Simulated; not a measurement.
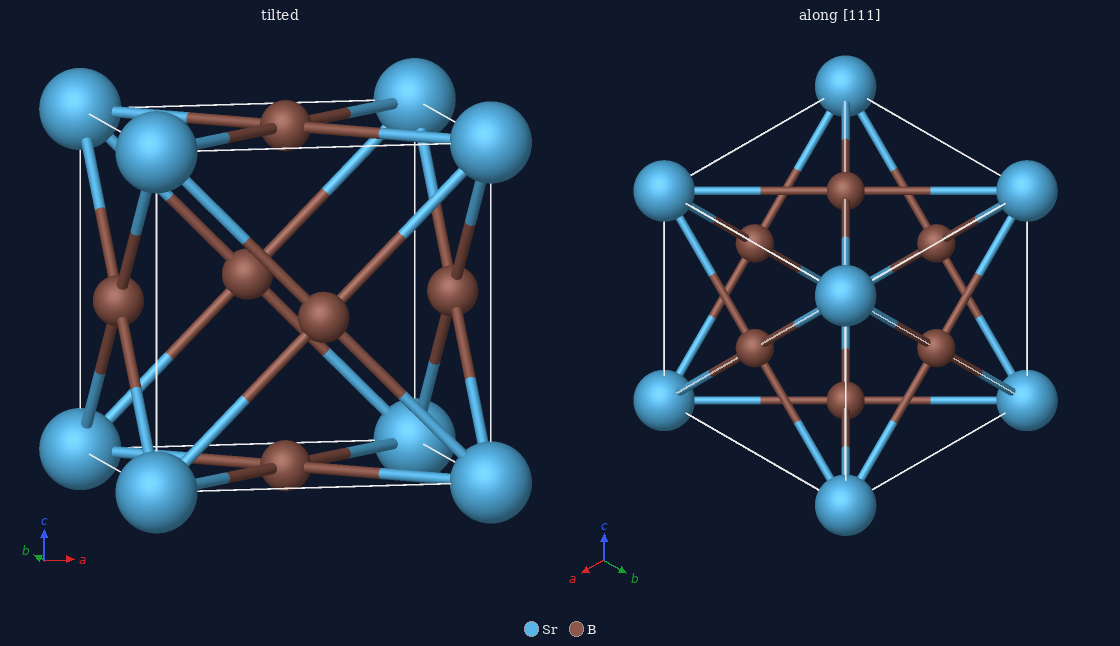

The crystal in a ball-and-stick representation, seen slightly off an axis and along [111]. One conventional unit cell is framed, with atoms on its boundary repeated. Cell: a = 3.940 Å, b = 3.940 Å, c = 3.940 Å, α = 90.00°, β = 90.00°, γ = 90.00°.

What can be read from this drawing?

The structure is one of SrB3. It is primitive cubic, space group Pm-3m (No. 221). Among the common structure types it is Cu₃Au (L1₂) type. The cell comprises 1 formula unit: 1 Sr, 3 B. The neighbours of Sr are twelve B in a cuboctahedral arrangement at about 2.8 Å. The B atoms are each bonded to four Sr in a square planar arrangement at about 2.8 Å. The bonds build a three-dimensional framework.

The structure was taken from a structure listed in the Materials Project, with elements exchanged, so it need not be a known form of the compound. The cell was then strained or its atoms displaced on purpose. It went into a calculation with the program.

Timing: the PBE single point behind this (4 atoms in its input) took 2.5 s of wall time on one thread (processor not recorded). The program was a development build.
